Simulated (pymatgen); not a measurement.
# ScF₃: X-ray powder diffraction

ScF₃ is cubic, space group Pm3̄m (No. 221). What is shown is a simulation from the crystal structure: Cu Kα₁ radiation (1.5406 Å), from 0° to 80°, kinematic theory, B factors of 1.2 to 1.9 Å². Lines under 2 % of the strongest are left out.

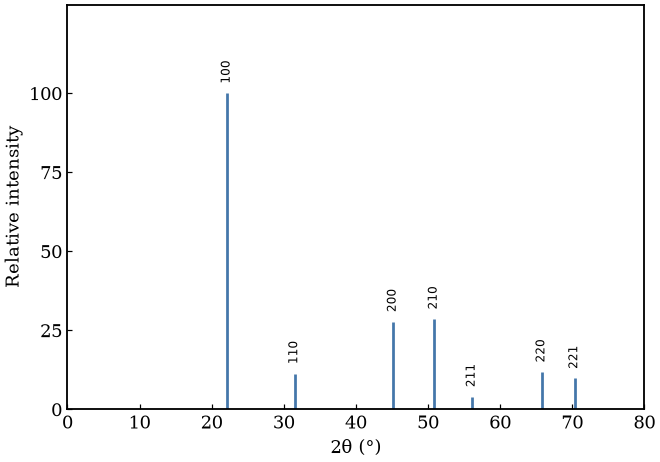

**Which spacing of lattice planes gives the strongest line?** d = λ / (2 sin θ) = 1.5406 / (2 × sin 11.070°) = 4.012 Å; the planes are (100).

**Where would the line at 45.16° stand with Cr Kα radiation (2.291 Å)?** The spacing stays at 2.006 Å, so sin θ = 2.291 / (2 × 2.006) = 0.5710 and 2θ = 69.6°.

**The line at 45.16° is (200). How long is the edge of the cubic cell?** a = d√4 = 2.006 × 2.000 = 4.01 Å.

The run (pymatgen, X-ray powder pattern, ScF3) took 1.2 s on 1 thread of Arm Neoverse V2, shared host.
